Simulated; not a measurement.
# Sc vacancy in Na₃ScCl₆: how the atoms around it move

A Sc vacancy in Na₃ScCl₆, a crystal with space group P2₁/c: charge state −1, in a supercell of 59 atoms. The atoms were relaxed with PBEsol.

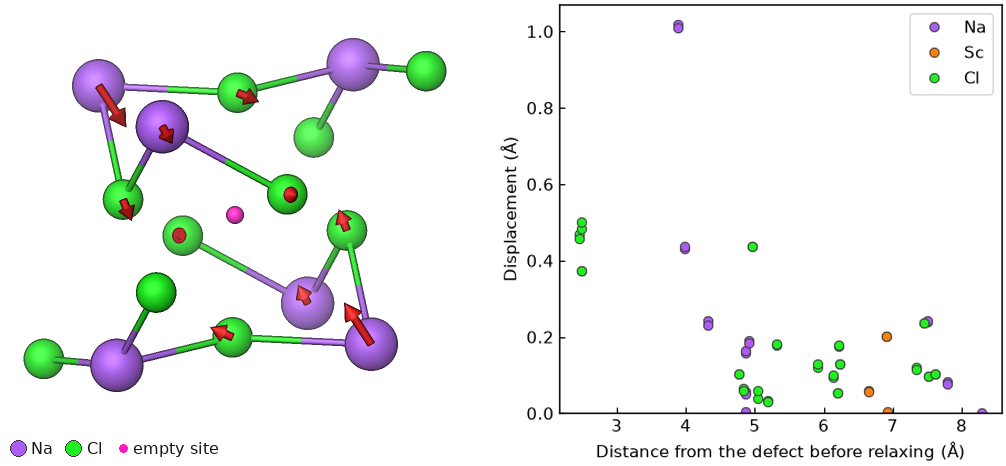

Left: the surroundings of the defect before relaxing, with arrows that show the displacements. Right: how far each atom moves.

The nearest neighbours of the empty site are six Cl. Some of them move toward it and others away: Cl from 2.46–2.49 Å to 2.26–2.85 Å. Most of their motion is sideways: the closest two of them approach each other from 3.46 to 2.64 Å. The largest displacement is 1.02 Å; beyond 4.9 Å, half the shortest distance between a defect and its periodic image, no atom moves by more than 0.44 Å.

Run time: 11 min on 4 threads of Arm Neoverse V1, shared host (relaxation of atoms, PBEsol, Na18Sc5Cl36, 59 atoms, charge -1, k-mesh 1×1×1, cutoff 420 eV).
